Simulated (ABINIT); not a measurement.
System: ZrH₂, space group Fm-3m (No. 225).

Starting cell:
```xyz
3
Lattice="0.0000 2.4092 2.4092 2.4092 0.0000 2.4092 2.4092 2.4092 0.0000" Properties=species:S:1:pos:R:3 pbc="T T T"
Zr    0.0000    0.0000    0.0000
H     1.2046    1.2046    1.2046
H     3.6138    3.6138    3.6138
```

Method: plane-wave DFT, collinear spins; energies at scaled volumes of the given cell, shape and fractions fixed, counted from the fit's minimum, third-order Birch-Murnaghan fit (ABINIT 10.8.3). Level: LDA-VWN, collinear spin.

- k mesh: 5×5×5
- occupations: cold-b (ABINIT)
- smearing width: 0.1 eV
- potentials: JTH PAW LDA v2.0
- wave cutoff: 816.3 eV
- program settings: ecut fine grid 1414.99 eV

Predict the energy against volume. The volume takes the values 8.7633, 8.9498, 9.1362, 9.3227, 9.5091, 9.6956, 9.8820 Å³/atom.

A third-order Birch–Murnaghan fit gives V0 = 8.84 Å³/atom, B0 = 151 GPa and B′ = 4.1. The energy rises from 0.27 meV/atom at volume 8.7633 Å³/atom to 48.24 meV/atom at 9.8820 Å³/atom.

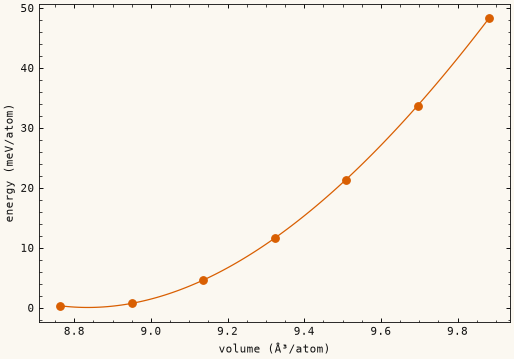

Keep in mind: coarse k mesh; pressures at fixed basis lie under the slope of the energies.

Time and hardware: the LDA-VWN equation of state behind this (3 atoms in its input) took 84 s (wall time) on one thread of Arm Neoverse V1. The host was shared with other jobs, which can slow a run.
